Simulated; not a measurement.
# YSi+ (quintet): correlated methods under varied settings

Aim: run YSi+ (quintet) at one geometry under a spread of methods and options, and see what each costs and gives.

Method: the settings change from run to run; program: unnamed code, Gaussian basis.

24 further runs of the same task are left out: 12 for a known fault of the program, 6 that didn't finish, 6 set aside as unsound or not needed.

**1. What is computed**

The geometry is a PBE0/def2-TZVP stationary point (not a proven minimum) of the parent state, kept for this charge and spin. No spin-orbit coupling is included. Elements past krypton take def2 core potentials.

2 atoms, charge 1, spin multiplicity 5.

Atoms are counted from 1 here; the program's logs count them from 0.

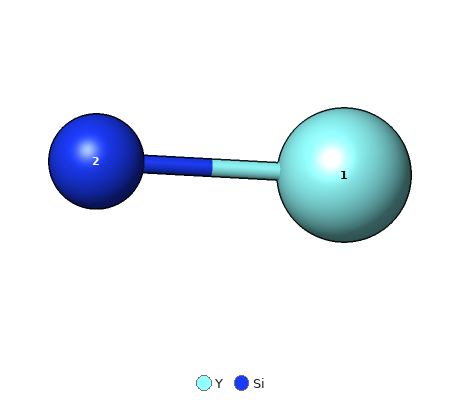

The structure; yttrium light teal, silicon blue; atoms are numbered from 1 in the order of the file.

Coordinates:

```xyz
2
SiY
Y     0.00000    0.00000    0.00000
Si    0.00000    0.00000    2.66300
```

**2. MP2 on ROHF/def2-SVP**

Contents of in.yaml:

```yaml
crystal:
  periodic: [false, false, false]
  atoms:
    - {symbol: Y, position_ang: [0.000000, 0.000000, 0.000000]}
    - {symbol: Si, position_ang: [0.000000, 0.000000, 2.663000]}
basis:
  gaussian: {orbitals: def2-SVP, fitting: {mean_field: def2-universal-jkfit}}
total_charge: 1
magnetization: {spin_polarized: false, initial_magnetization: 4}
correlation: {method: mp2, electrons: valence}
scf: {lower_state_search: off}
output: {forces: true}
```

On the command line:

```bash
dft run in.yaml --threads 1 --pin off --events-out ev --progress --plain --max-ram 2393MiB
```

The program printed:

```text
Functional definition: HF
  name "HF"
  cite "Fock, Z. Phys. 61, 126 (1930) doi:10.1007/BF01340294"
  parent pbe
  exchange = exact_x
  correlation = 0
these checks for a lower state are left out or cut short: starts, cluster_reference, orbital_swaps, neighbouring_geometries, increment
383 factors; integrals over basis functions are off by at most 1.5e-2 eV
mean field evaluation 1: about -8881.0144 eV, gradient 1.3e1 eV
mean field evaluation 2: about -8880.8237 eV, gradient 1.3e1 eV
mean field evaluation 4: about -8882.3184 eV, gradient 9.8e-1 eV
mean field evaluation 8: about -8882.3552 eV, gradient 1.9e-3 eV
mean field -8882.35522774 eV, -326.4205339429 hartree, gradient 1.3e-6 eV, S^2 6.000000; 0 other end points of the search recorded, 0 dependent functions left out
5 core orbitals not correlated: weight in the atoms' cores, before any rotation towards them, 1.000 or more for the frozen orbitals, at most 0.000 for the correlated occupied ones
reference -8882.35522774 eV, -326.4205339429 hartree; 9, 5 occupied and 35, 39 virtual orbitals, 383 factors
second order -4.94724526 eV of doubles, -0.02386290 eV of singles
the calculation of the forces begins
Total energy: -8887.32633590 eV, -326.6032187983 hartree
Atom 0 at     0.000000     0.000000     0.000000 Å, force     0.000000    -0.000000     0.635324 eV/Å
Atom 1 at     0.000000     0.000000     2.663000 Å, force    -0.000000     0.000000    -0.635324 eV/Å
Dipole moment:    -0.000000    -0.000000    -0.829981 e Å
Checks for a lower state left out: starts, cluster_reference, orbital_swaps, neighbouring_geometries, increment
```

Run time: 0.24 s. Hardware: 1 thread of AMD EPYC 9R45, shared host.

**3. BCCD(T) on UHF/def2-SVP**

Contents of in.yaml:

```yaml
crystal:
  periodic: [false, false, false]
  atoms:
    - {symbol: Y, position_ang: [0.000000, 0.000000, 0.000000]}
    - {symbol: Si, position_ang: [0.000000, 0.000000, 2.663000]}
basis:
  gaussian: {orbitals: def2-SVP}
total_charge: 1
magnetization: {spin_polarized: true, initial_magnetization: 4}
correlation: {method: bccd_t, electrons: outside_noble_gas, diis_vectors: 2}
accuracy: high
scf: {omitted_lower_state_checks: [cluster_reference]}
output: {forces: true}
```

The command is unchanged.

The program printed:

```text
Functional definition: HF
  name "HF"
  cite "Fock, Z. Phys. 61, 126 (1930) doi:10.1007/BF01340294"
  parent pbe
  exchange = exact_x
  correlation = 0
these checks for a lower state are left out or cut short: cluster_reference
878 factors; integrals over basis functions are off by at most 3.2e-9 eV
mean field evaluation 1: about -8880.3716 eV, gradient 1.3e1 eV
mean field evaluation 2: about -8880.3808 eV, gradient 1.2e1 eV
mean field evaluation 4: about -8882.2567 eV, gradient 1.4e0 eV
mean field evaluation 8: about -8882.3733 eV, gradient 3.5e-1 eV
mean field evaluation 16: about -8882.3926 eV, gradient 3.6e-7 eV
mean field evaluation 32: about -8882.0732 eV, gradient 4.4e-1 eV
mean field evaluation 64: about -8881.4890 eV, gradient 1.1e0 eV
mean field evaluation 96: about -8882.3920 eV, gradient 7.0e-2 eV
mean field -8882.39255642 eV, -326.4219057466 hartree, gradient 2.4e-8 eV, S^2 6.003627; 12 other end points of the search recorded, 0 dependent functions left out
9 core orbitals not correlated: weight in the atoms' cores, before any rotation towards them, 0.998 or more for the frozen orbitals, at most 0.001 for the correlated occupied ones
reference -8882.39255642 eV, -326.4219057466 hartree; 5, 1 occupied and 35, 39 virtual orbitals, 878 factors
second order -1.92134710 eV of doubles, -0.00000000 eV of singles
cycle   1  -2.28085713 eV  change   -3.6e-1 eV  update   6.9e-2
cycle   2  -2.41017736 eV  change   -1.3e-1 eV  update   3.1e-2
cycle   3  -2.43721989 eV  change   -2.7e-2 eV  update   1.9e-2
cycle   4  -2.44337469 eV  change   -6.2e-3 eV  update   1.1e-2
cycle   5  -2.44108677 eV  change    2.3e-3 eV  update   6.3e-3
cycle   6  -2.43939010 eV  change    1.7e-3 eV  update   3.0e-3
cycle   7  -2.43762782 eV  change    1.8e-3 eV  update   1.8e-3
cycle   8  -2.43733765 eV  change    2.9e-4 eV  update   1.1e-3
cycle   9  -2.43727039 eV  change    6.7e-5 eV  update   6.3e-4
cycle  10  -2.43731811 eV  change   -4.8e-5 eV  update   4.3e-4
cycle  11  -2.43723500 eV  change    8.3e-5 eV  update   2.2e-4
cycle  12  -2.43723341 eV  change    1.6e-6 eV  update   1.4e-4
cycle  13  -2.43719870 eV  change    3.5e-5 eV  update   9.7e-5
cycle  14  -2.43720608 eV  change   -7.4e-6 eV  update   5.7e-5
cycle  15  -2.43720065 eV  change    5.4e-6 eV  update   4.4e-5
cycle  16  -2.43720856 eV  change   -7.9e-6 eV  update   2.7e-5
cycle  17  -2.43720749 eV  change    1.1e-6 eV  update   1.8e-5
cycle  18  -2.43721097 eV  change   -3.5e-6 eV  update   1.3e-5
cycle  19  -2.43720982 eV  change    1.1e-6 eV  update   7.2e-6
cycle  20  -2.43721089 eV  change   -1.1e-6 eV  update   4.8e-6
cycle  21  -2.43721063 eV  change    2.6e-7 eV  update   3.3e-6
cycle  22  -2.43721106 eV  change   -4.3e-7 eV  update   2.2e-6
cycle  23  -2.43721093 eV  change    1.3e-7 eV  update   1.7e-6
cycle  24  -2.43721123 eV  change   -3.1e-7 eV  update   1.2e-6
cycle  25  -2.43721112 eV  change    1.1e-7 eV  update   8.2e-7
cycle  26  -2.43721113 eV  change   -4.5e-9 eV  update   5.8e-7
cycle  27  -2.43721098 eV  change    1.5e-7 eV  update   4.0e-7
cycle  28  -2.43721103 eV  change   -5.0e-8 eV  update   2.3e-7
cycle  29  -2.43721103 eV  change   -1.3e-9 eV  update   1.6e-7
cycle  30  -2.43721099 eV  change    3.7e-8 eV  update   1.2e-7
cycle  31  -2.43721099 eV  change    3.9e-9 eV  update   8.5e-8
cycle  32  -2.43721102 eV  change   -3.5e-8 eV  update   7.0e-8
cycle  33  -2.43721103 eV  change   -2.2e-9 eV  update   5.2e-8
cycle  34  -2.43721102 eV  change    3.5e-9 eV  update   4.2e-8
cycle  35  -2.43721102 eV  change  -2.7e-11 eV  update   3.4e-8
cycle  36  -2.43721101 eV  change    1.2e-8 eV  update   2.8e-8
cycle  37  -2.43721096 eV  change    4.7e-8 eV  update   8.1e-8
cycle  38  -2.43721095 eV  change    1.5e-8 eV  update   2.9e-8
cycle  39  -2.43721095 eV  change   -1.8e-9 eV  update   1.4e-8
cycle  40  -2.43721095 eV  change    1.3e-9 eV  update   6.7e-9
cycle  41  -2.43721095 eV  change   -1.2e-9 eV  update   4.1e-9
cycle  42  -2.43721095 eV  change   1.7e-10 eV  update   2.6e-9
cycle  43  -2.43721095 eV  change  -4.3e-10 eV  update   1.8e-9
cycle  44  -2.43721095 eV  change   1.4e-10 eV  update   1.3e-9
cycle  45  -2.43721095 eV  change  -1.7e-10 eV  update  9.9e-10
cycle  46  -2.43721095 eV  change   7.3e-11 eV  update  8.2e-10
cycle  47  -2.43721095 eV  change  -8.0e-11 eV  update  6.8e-10
perturbative correction -0.12972379 eV, -0.0047672614 hartree
the calculation of the forces begins
Total energy: -8884.95949117 eV, -326.5162388585 hartree
Atom 0 at     0.000000     0.000000     0.000000 Å, force    -0.000000     0.000000     0.138117 eV/Å
Atom 1 at     0.000000     0.000000     2.663000 Å, force     0.000000    -0.000000    -0.138117 eV/Å
Dipole moment:    -0.000000     0.000000    -0.909170 e Å
Checks for a lower state left out: cluster_reference
```

It took 4 s on 1 thread of AMD EPYC 9R45, shared host; peak memory 0.3 GiB.

From the report: ⟨S²⟩ of the determinant 6.004 (pure quintet: 6.00); correlation -2.5669 eV; largest double amplitude 0.06.

**4. CCSDT(Q)/B/def2-SVP**

Contents of in.yaml:

```yaml
crystal:
  periodic: [false, false, false]
  atoms:
    - {symbol: Y, position_ang: [0.000000, 0.000000, 0.000000]}
    - {symbol: Si, position_ang: [0.000000, 0.000000, 2.663000]}
basis:
  gaussian: {orbitals: def2-SVP}
total_charge: 1
magnetization: {spin_polarized: true, initial_magnetization: 4}
hamiltonian: {xc: {name: PBE}}
correlation: {method: ccsdt_q_b, electrons: outside_noble_gas, diis_vectors: 1}
output: {forces: true}
```

Same command.

The program printed:

```text
Functional definition: PBE
  name "PBE"
  cite "Perdew, Burke & Ernzerhof, Phys. Rev. Lett. 77, 3865 (1996) doi:10.1103/PhysRevLett.77.3865"
  parent pbe
  parameter kappa = 0.804
  parameter beta = 0.06672455060314922
  exchange = pbe_x(kappa = kappa, mu = beta*pi^2/3)
  correlation = pbe_c(beta = beta)
786 factors; integrals over basis functions are off by at most 1.3e-7 eV
mean field evaluation 1: about -8900.7585 eV, gradient 1.7e1 eV
mean field evaluation 2: about -8900.7573 eV, gradient 1.7e1 eV
mean field evaluation 4: about -8901.3740 eV, gradient 1.3e1 eV
mean field evaluation 8: about -8903.5749 eV, gradient 4.7e-2 eV
mean field evaluation 16: about -8903.5746 eV, gradient 5.8e-5 eV
mean field evaluation 32: about -8903.0923 eV, gradient 3.4e-6 eV
mean field evaluation 64: about -8903.1410 eV, gradient 5.1e-1 eV
mean field evaluation 96: about -8901.3128 eV, gradient 1.5e0 eV
mean field evaluation 128: about -8893.1499 eV, gradient 1.9e1 eV
mean field -8903.57456922 eV, -327.2003303592 hartree, gradient 9.5e-7 eV, S^2 6.000490; 9 other end points of the search recorded, 0 dependent functions left out
9 core orbitals not correlated: weight in the atoms' cores, before any rotation towards them, 0.997 or more for the frozen orbitals, at most 0.002 for the correlated occupied ones
reference -8881.82335813 eV, -326.4009880952 hartree; 5, 1 occupied and 35, 39 virtual orbitals, 786 factors
second order -2.24899491 eV of doubles, -0.34423973 eV of singles
cycle   1  -2.75844087 eV  change   -2.0e-1 eV  update   8.7e-2
cycle   2  -2.92481594 eV  change   -1.7e-1 eV  update   5.2e-2
cycle   3  -3.00941734 eV  change   -8.5e-2 eV  update   1.9e-2
cycle   4  -3.06731959 eV  change   -5.8e-2 eV  update   1.0e-2
cycle   5  -3.06087023 eV  change    6.4e-3 eV  update   6.5e-3
cycle   6  -3.06863170 eV  change   -7.8e-3 eV  update   3.8e-3
cycle   7  -3.07114213 eV  change   -2.5e-3 eV  update   2.5e-3
cycle   8  -3.07479456 eV  change   -3.7e-3 eV  update   1.6e-3
cycle   9  -3.07400824 eV  change    7.9e-4 eV  update   1.2e-3
cycle  10  -3.07482493 eV  change   -8.2e-4 eV  update   8.0e-4
cycle  11  -3.07489990 eV  change   -7.5e-5 eV  update   5.9e-4
cycle  12  -3.07544943 eV  change   -5.5e-4 eV  update   4.4e-4
cycle  13  -3.07524826 eV  change    2.0e-4 eV  update   3.2e-4
cycle  14  -3.07543494 eV  change   -1.9e-4 eV  update   2.4e-4
cycle  15  -3.07541165 eV  change    2.3e-5 eV  update   1.8e-4
cycle  16  -3.07554053 eV  change   -1.3e-4 eV  update   1.4e-4
cycle  17  -3.07547336 eV  change    6.7e-5 eV  update   1.1e-4
cycle  18  -3.07553238 eV  change   -5.9e-5 eV  update   8.0e-5
cycle  19  -3.07551884 eV  change    1.4e-5 eV  update   6.2e-5
cycle  20  -3.07555518 eV  change   -3.6e-5 eV  update   4.8e-5
cycle  21  -3.07553207 eV  change    2.3e-5 eV  update   3.6e-5
cycle  22  -3.07555286 eV  change   -2.1e-5 eV  update   2.8e-5
cycle  23  -3.07554711 eV  change    5.8e-6 eV  update   2.1e-5
cycle  24  -3.07555817 eV  change   -1.1e-5 eV  update   1.7e-5
cycle  25  -3.07555026 eV  change    7.9e-6 eV  update   1.3e-5
cycle  26  -3.07555783 eV  change   -7.6e-6 eV  update   9.7e-6
cycle  27  -3.07555549 eV  change    2.3e-6 eV  update   7.5e-6
cycle  28  -3.07555890 eV  change   -3.4e-6 eV  update   5.9e-6
cycle  29  -3.07555628 eV  change    2.6e-6 eV  update   4.5e-6
cycle  30  -3.07555905 eV  change   -2.8e-6 eV  update   3.4e-6
cycle  31  -3.07555816 eV  change    8.9e-7 eV  update   2.6e-6
cycle  32  -3.07555924 eV  change   -1.1e-6 eV  update   2.1e-6
cycle  33  -3.07555843 eV  change    8.1e-7 eV  update   1.6e-6
cycle  34  -3.07555941 eV  change   -9.8e-7 eV  update   1.2e-6
cycle  35  -3.07555904 eV  change    3.7e-7 eV  update   9.4e-7
cycle  36  -3.07555941 eV  change   -3.8e-7 eV  update   7.3e-7
cycle  37  -3.07555913 eV  change    2.8e-7 eV  update   5.7e-7
cycle  38  -3.07555947 eV  change   -3.4e-7 eV  update   4.2e-7
cycle  39  -3.07555935 eV  change    1.3e-7 eV  update   3.3e-7
cycle  40  -3.07555943 eV  change   -8.5e-8 eV  update   2.6e-7
cycle  41  -3.07555934 eV  change    8.7e-8 eV  update   2.0e-7
cycle  42  -3.07555946 eV  change   -1.2e-7 eV  update   1.5e-7
cycle  43  -3.07555942 eV  change    4.7e-8 eV  update   1.2e-7
perturbative correction -0.01165592 eV, -0.0004283470 hartree
the calculation of the forces begins
mean field evaluation 160: about -8881.7747 eV, gradient 8.7e0 eV
Total energy: -8884.91057346 eV, -326.5144411661 hartree
Atom 0 at     0.000000     0.000000     0.000000 Å, force     0.000000    -0.000000     0.067644 eV/Å
Atom 1 at     0.000000     0.000000     2.663000 Å, force    -0.000000     0.000000    -0.067644 eV/Å
Dipole moment:     0.000000    -0.000000    -0.878632 e Å
```

Run time: 34 s. Hardware: 1 thread of AMD EPYC 9R45, shared host; peak memory 0.82 GiB.

From the report: ⟨S²⟩ of the determinant 6.000 (pure quintet: 6.00); correlation -3.0872 eV; T1 0.045; largest double amplitude 0.06. The orbitals are Kohn-Sham ones, so correlation energy and T1 don't compare with those on Hartree-Fock orbitals.

**5. All runs side by side**

Where basis and cores are those of an earlier FCI/def2-SVP run (-8884.9849 eV), and the state is the same kind, the miss against it is given.

```csv
level,correlated,functions,energy (eV),from FCI (meV),time
MP2 on ROHF/def2-SVP,valence,49,-8887.3263,,0.24 s
BCCD(T) on UHF/def2-SVP,outside noble gas,49,-8884.9595,25.4,4 s
CCSDT(Q)/B/def2-SVP (on PBE orbitals),outside noble gas,49,-8884.9106,74.3,34 s
```

**6. Outcome**

| quantity | value |
| --- | --- |
| runs | 3 |
| quickest | MP2 on ROHF/def2-SVP, 0.24 s |
| slowest | CCSDT(Q)/B/def2-SVP (on PBE orbitals), 34 s |

Total energies in different bases, with other cores or another treatment of relativity can't be set against each other. CCSDT(Q)/B/def2-SVP (on PBE orbitals) took 140 times as long as MP2 on ROHF/def2-SVP; the jobs differ in more than the method. Among the correlated runs with a miss given, it spans +25 to +74 meV. Cores frozen from Kohn-Sham orbitals shift the total energy.
